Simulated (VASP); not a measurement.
# CaNi3: structure and properties in VASP, part 3 of 8

Aim: relax CaNi3 with LDA, compute its properties on that cell and hold them against experiment. The start is a computed cell from the Materials Project.

VASP 6.6.1; LDA, spin-polarised from a ferromagnetic start; plane waves and PAW (Ca_sv, Ni).

Still holding for the runs below: The magnetic state follows from one typed start and may not be the lowest.

So far. Step 2 (Full relaxation (LDA)): It ends with a largest force of 0.007 eV/Å and a pressure of -0.07 GPa. Step 3 (Second relaxation): It ends with a largest force of 0.005 eV/Å and a pressure of 0.05 GPa.

**4. Single point with fields (LDA)**

The relaxed cell gets a fresh self-consistent run, on a basis set for its own volume, to fix the density and to check the remaining stress.

The input, INCAR:

```
SYSTEM = CaNi3
PREC = Accurate
ENCUT = 400
EDIFF = 1E-06
NELM = 100
ISMEAR = 1
SIGMA = 0.2
LREAL = .FALSE.
ALGO = Normal
GGA = CA
NBANDS = 86
ISPIN = 2
MAGMOM = 0 0 0 1 1 1 1 1 1 1 1 1
LASPH = .TRUE.
LMAXMIX = 4
LORBIT = 11
LWAVE = .FALSE.
LCHARG = .TRUE.
ISIF = 2
LELF = .TRUE.
LVHAR = .TRUE.
```

The input, POSCAR:

```
CaNi3
1.0
    2.4228103550      4.1964306319      0.0000000000
   -2.4228103550      4.1964306319      0.0000000000
    0.0000000000     -2.7976204212      7.8329250654
Ca Ni
3 9
Direct
    0.8598025900      0.8598025900      0.5794077702
    0.1401974100      0.1401974100      0.4205922298
    0.0000000000      0.0000000000      0.0000000000
    0.9178248805      0.4194099761      0.7566448327
    0.4194099761      0.4194099761      0.7566448327
    0.4194099761      0.9178248805      0.7566448327
    0.0821751195      0.5805900239      0.2433551673
    0.5805900239      0.5805900239      0.2433551673
    0.5805900239      0.0821751195      0.2433551673
    0.6675142005      0.6675142005      0.0025426017
    0.3324857995      0.3324857995      0.9974573983
    0.5000000000      0.5000000000      0.5000000000
```

The input, KPOINTS:

```
Automatic mesh
0
Gamma
5 5 5
0 0 0
```

The projector-augmented-wave data sets are Ca_sv and Ni (LDA family, release 64).

Command:

```sh
> mpirun -np 8 vasp_std
```

Log:

```text
[banner, memory and clock lines left out]
running    8 mpi-ranks, on    1 nodes
 distrk:  each k-point on    8 cores,    1 groups
 distr:  one band on    1 cores,    8 groups

 POSCAR found type information on POSCAR CaNi
 POSCAR found :  2 types and      12 ions
 [... a notice as in an earlier step ...]

 LDA part: xc-table for (Slater(with rela. corr.)+CA(PZ))
 , standard interpolation
|                                                                             |
|           W    W    AA    RRRRR   N    N  II  N    N   GGGG   !!!           |
|           W    W   A  A   R    R  NN   N  II  NN   N  G    G  !!!           |
|           W    W  A    A  R    R  N N  N  II  N N  N  G       !!!           |
|           W WW W  AAAAAA  RRRRR   N  N N  II  N  N N  G  GGG   !            |
|           WW  WW  A    A  R   R   N   NN  II  N   NN  G    G                |
|           W    W  A    A  R    R  N    N  II  N    N   GGGG   !!!           |
|                                                                             |
|     The number of bands has been changed from the values supplied in        |
|     The orbitals not found in the WAVECAR file will be initialized with     |
|     random numbers, which is usually adequate. For correlated               |
|     calculations, however, you should redo the groundstate calculation.     |
|     I found NBANDS = 86. Now, NBANDS = 88.                                  |
|                                                                             |

 POSCAR, INCAR and KPOINTS ok, starting setup
 FFT: planning ... GRIDC
 FFT: planning ... GRID_SOFT
 FFT: planning ... GRID
 WAVECAR not read
 entering main loop
       N       E                     dE             d eps       ncg     rms          rms(c)
DAV:   1     0.101049951009E+04    0.10105E+04   -0.42122E+04  6688   0.148E+03
DAV:   2     0.285725753110E+02   -0.98193E+03   -0.93179E+03  6688   0.384E+02
DAV:   3    -0.759946719902E+02   -0.10457E+03   -0.91690E+02  7464   0.142E+02
DAV:   4    -0.843045004499E+02   -0.83098E+01   -0.81246E+01 10824   0.339E+01
DAV:   5    -0.847211829975E+02   -0.41668E+00   -0.41519E+00 10728   0.589E+00    0.427E+01
DAV:   6    -0.118998065965E+03   -0.34277E+02   -0.26879E+02  8088   0.164E+02    0.713E+01
DAV:   7    -0.733663199961E+02    0.45632E+02   -0.10536E+02  8008   0.837E+01    0.197E+01
DAV:   8    -0.726176187493E+02    0.74870E+00   -0.18807E+01  9048   0.567E+01    0.372E+01
DAV:   9    -0.685525389993E+02    0.40651E+01   -0.55691E+01  8664   0.318E+01    0.720E+00
DAV:  10    -0.681912288997E+02    0.36131E+00   -0.23136E+00  9768   0.131E+01    0.334E+00
DAV:  11    -0.681628445005E+02    0.28384E-01   -0.59817E-01  9256   0.525E+00    0.220E+00
DAV:  12    -0.681899852733E+02   -0.27141E-01   -0.29311E-01  8296   0.850E+00    0.304E+00
DAV:  13    -0.681392933771E+02    0.50692E-01   -0.15779E-01  8248   0.545E+00    0.676E-01
DAV:  14    -0.681408364143E+02   -0.15430E-02   -0.26761E-02  8736   0.114E+00    0.603E-01
DAV:  15    -0.681400236117E+02    0.81280E-03   -0.97015E-03  8704   0.836E-01    0.324E-01
DAV:  16    -0.681396193394E+02    0.40427E-03   -0.11419E-03 10040   0.259E-01    0.212E-01
DAV:  17    -0.681395285479E+02    0.90791E-04   -0.41583E-04  8288   0.119E-01    0.130E-01
DAV:  18    -0.681395532680E+02   -0.24720E-04   -0.16446E-04  8808   0.739E-02    0.950E-02
DAV:  19    -0.681395418919E+02    0.11376E-04   -0.27270E-05  9344   0.428E-02    0.714E-02
DAV:  20    -0.681395556430E+02   -0.13751E-04   -0.12162E-04  8304   0.156E-01    0.278E-02
DAV:  21    -0.681395845570E+02   -0.28914E-04   -0.94124E-05  9000   0.716E-02    0.416E-02
DAV:  22    -0.681396003045E+02   -0.15747E-04   -0.49976E-05  7896   0.508E-02    0.458E-02
DAV:  23    -0.681395968746E+02    0.34299E-05   -0.41541E-05  7920   0.549E-02    0.361E-02
DAV:  24    -0.681395909795E+02    0.58951E-05   -0.13457E-05  9448   0.332E-02    0.203E-02
DAV:  25    -0.681395889009E+02    0.20786E-05   -0.26505E-06  5568   0.146E-02    0.110E-02
DAV:  26    -0.681395881998E+02    0.70106E-06   -0.12296E-06  4296   0.928E-03
   1 F= -.68139588E+02 E0= -.68136137E+02  d E =-.103540E-01  mag=     0.8395
```

The job ended after 54 s (8 MPI ranks of Intel Xeon 6975P-C (Granite Rapids), shared host; peak memory 1.4 GiB).

From OUTCAR (step 4):

```text
  LATTYP: Found a trigonal (rhomboedric) cell.
 ALAT       =     8.3175353983
 COS(alpha) =     0.8303009066

The static configuration has the point symmetry D_3d.

 Found     19 irreducible k-points:

   k-points           NKPTS =     19   k-points in BZ     NKDIM =     19   number of bands    NBANDS=     88

   ENCUT  =  400.0 eV  29.40 Ry    5.42 a.u.   7.90  7.90 13.56*2*pi/ulx,y,z

   NELECT =     120.0000    total number of electrons

 E-fermi :   7.2523

 spin component 1
 k-point     1 :       0.0000    0.0000    0.0000
  band No.  band energies     occupation
    ...
     54       6.6491      1.00009
     55       6.7591      1.00135
     56       6.7591      1.00135
     57       7.1516      0.87221
     58       7.1516      0.87221
     59       7.4265     -0.00600
     60       7.4265     -0.00602
     61       8.1584     -0.00000
     62       8.2842     -0.00000
     63       8.5574     -0.00000
    ...

 k-point     2 :       0.2000    0.0000   -0.0000
  band No.  band energies     occupation
    ...
     56       6.7778      1.00201
     57       6.8713      1.01073
     58       7.0219      1.03457
     59       7.0890      0.99421
     60       7.2042      0.69711
     61       7.2691      0.42947
     62       7.2792      0.38725
     63       8.6682     -0.00000
     64       8.7812     -0.00000
     65       8.8076     -0.00000
    ...

 k-point     3 :       0.4000    0.0000   -0.0000
  band No.  band energies     occupation
    ...
     56       6.6306      1.00005
     57       6.7398      1.00087
     58       6.7788      1.00205
     59       6.8560      1.00847
     60       6.9240      1.02115
     61       7.2790      0.38838
     62       7.6030     -0.01629
     63       8.4439     -0.00000
     64       8.6897     -0.00000
     65       8.9239     -0.00000
    ...

 k-point     4 :       0.2000    0.2000   -0.0000
  band No.  band energies     occupation
    ...
     56       6.7797      1.00209
     57       6.8799      1.01217
     58       7.0208      1.03470
     59       7.1002      0.97925
     60       7.1968      0.72508
     61       7.2540      0.49292
     62       7.2801      0.38376
     63       8.4484     -0.00000
     64       8.6887     -0.00000
     65       8.7648     -0.00000
    ...

  Total        0.0844263      0.0844263      0.0937703      0.0000000      0.0000000      0.0000000
  in kB        0.8492486      0.8492486      0.9432405      0.0000000      0.0000000      0.0000000
  external PRESSURE =       0.8805792 kB  Pullay stress =       0.0000000 kB

  energy-cutoff  :      400.00
  volume of cell :      159.28
      direct lattice vectors                 reciprocal lattice vectors
     2.422810355  4.196430632  0.000000000     0.206371910  0.119148878  0.042555409
    -2.422810355  4.196430632  0.000000000    -0.206371910  0.119148878  0.042555409
     0.000000000 -2.797620421  7.832925065     0.000000000  0.000000000  0.127666228

 POSITION                                       TOTAL-FORCE (eV/Angst)
 -----------------------------------------------------------------------------------
      0.00000      5.59524      4.53846        -0.000000      0.000000      0.000853
      0.00000      0.00000      3.29447        -0.000000     -0.000000     -0.000853
      0.00000      0.00000      0.00000        -0.000000      0.000000      0.000000
      1.20756      3.49481      5.92674         0.002030      0.001172     -0.004550
      0.00000      1.40324      5.92674        -0.000000     -0.002344     -0.004550
     -1.20756      3.49481      5.92674        -0.002030      0.001172     -0.004550
     -1.20756      2.10043      1.90618        -0.002030     -0.001172      0.004550
      0.00000      4.19200      1.90618        -0.000000      0.002344      0.004550
      1.20756      2.10043      1.90618         0.002030     -0.001172      0.004550
      0.00000      5.59524      0.01992        -0.000000      0.000000      0.000760
      0.00000      0.00000      7.81301         0.000000     -0.000000     -0.000760
      0.00000      2.79762      3.91646         0.000000      0.000000      0.000000
 -----------------------------------------------------------------------------------
    total drift:                                0.000000      0.000000      0.000000

  FREE ENERGIE OF THE ION-ELECTRON SYSTEM (eV)
  ---------------------------------------------------
  free  energy   TOTEN  =       -68.1395881998 eV

  energy  without entropy=      -68.1292342243  energy(sigma->0) =      -68.13613687

 total charge
# of ion       s       p       d       tot
------------------------------------------
    1        2.082   5.858   0.405   8.345
    2        2.082   5.858   0.405   8.345
    3        2.065   5.860   0.349   8.274
    4        0.568   0.465   8.377   9.410
    5        0.568   0.465   8.377   9.410
    6        0.568   0.465   8.377   9.410
    7        0.568   0.465   8.377   9.410
    8        0.568   0.465   8.377   9.410
    9        0.568   0.465   8.377   9.410
   10        0.543   0.463   8.399   9.405
   11        0.543   0.463   8.399   9.405
   12        0.568   0.427   8.387   9.382
--------------------------------------------------
tot         11.291  21.718  76.606 109.615

 magnetization (x)
# of ion       s       p       d       tot
------------------------------------------
    1       -0.000  -0.001  -0.006  -0.007
    2       -0.000  -0.001  -0.006  -0.007
    3       -0.001  -0.001  -0.003  -0.005
    4       -0.001  -0.002   0.094   0.091
    5       -0.001  -0.002   0.094   0.091
    6       -0.001  -0.002   0.094   0.091
    7       -0.001  -0.002   0.094   0.091
    8       -0.001  -0.002   0.094   0.091
    9       -0.001  -0.002   0.094   0.091
   10        0.001  -0.002   0.158   0.157
   11        0.001  -0.002   0.158   0.157
   12       -0.001  -0.004   0.039   0.034
--------------------------------------------------
tot         -0.005  -0.027   0.904   0.872

[... 2 parts as in an earlier step ...]

[... 11 further parts left out ...]
```

With spin, VASP writes an ELF for each channel.

This step gave:

- SCF cycles: 26
- bands: 88
- free energy (TOTEN): -68.1396 eV
- energy at zero smearing: -68.1361 eV
- pressure: 0.08806 GPa
- moment of the cell, from the last line of the log: 0.8395 μB

Valence electrons inside each PAW sphere by angular momentum. Sphere charges, by row:

| atom | s (e) | p (e) | d (e) | tot (e) |
| --- | --- | --- | --- | --- |
| Ca1 | 2.082 | 5.858 | 0.405 | 8.345 |
| Ca2 | 2.082 | 5.858 | 0.405 | 8.345 |
| Ca3 | 2.065 | 5.86 | 0.349 | 8.274 |
| Ni4 | 0.568 | 0.465 | 8.377 | 9.41 |
| Ni5 | 0.568 | 0.465 | 8.377 | 9.41 |
| Ni6 | 0.568 | 0.465 | 8.377 | 9.41 |
| Ni7 | 0.568 | 0.465 | 8.377 | 9.41 |
| Ni8 | 0.568 | 0.465 | 8.377 | 9.41 |
| Ni9 | 0.568 | 0.465 | 8.377 | 9.41 |
| Ni10 | 0.543 | 0.463 | 8.399 | 9.405 |
| Ni11 | 0.543 | 0.463 | 8.399 | 9.405 |
| Ni12 | 0.568 | 0.427 | 8.387 | 9.382 |

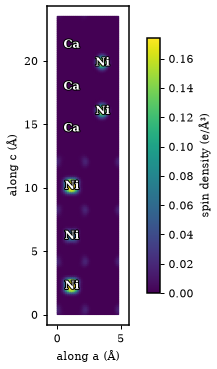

Spin density in the ac plane of the conventional cell at fractional y = 0.000, with atoms of Ca and Ni within 0.2 Å of it. The map starts off the cell's origin, so that atoms lie inside it.

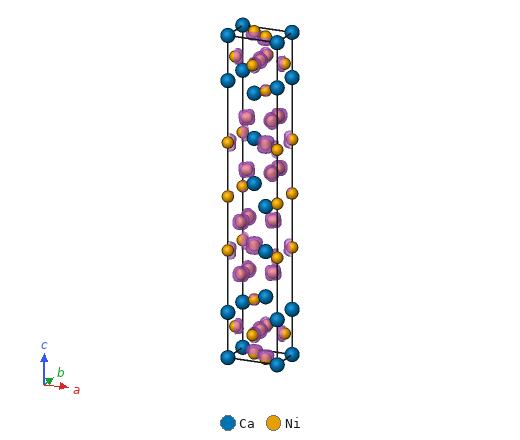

Surface of spin density = 0.035 e/Å³, which holds about 70 % of the integral of its size.

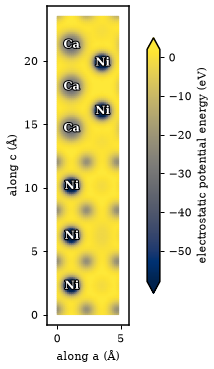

Electrostatic potential energy in the ac plane of the conventional cell at fractional y = 0.000, with atoms of Ca and Ni within 0.2 Å of it. With pseudopotentials it is smooth inside the atoms' cores, unlike the true potential. The map starts off the cell's origin, so that atoms lie inside it.

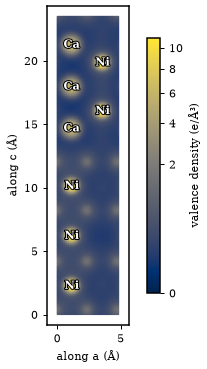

Valence density in the ac plane of the conventional cell at fractional y = 0.000, with atoms of Ca and Ni within 0.2 Å of it. It is the smooth field of the valence electrons, not physical close to the nuclei. The map starts off the cell's origin, so that atoms lie inside it. The colour scale is stretched toward low values.

In this run the pressure is 0.09 GPa, small enough to go on.

(Part 3 of 8 ends here.)

[Lines on the potential files, build, host, timing and source positions are cut from VASP's logs without a mark.]

[Logs are printed without paths, hosts, clocks, repeated set-up lines and the standing remarks that a program may print on its own settings, such as how far it seeks lower states.]

[Hosts, paths, dates, database ids (printed as entryN), source tags and the programs' standing remarks are cut or masked in the printed files.]

[A measured line is paired with the nearest computed mode of its activity, which favours agreement.]

[In band tables of VASP the shares of atoms and orbitals are scaled to a sum of 1 inside the atoms' spheres.]
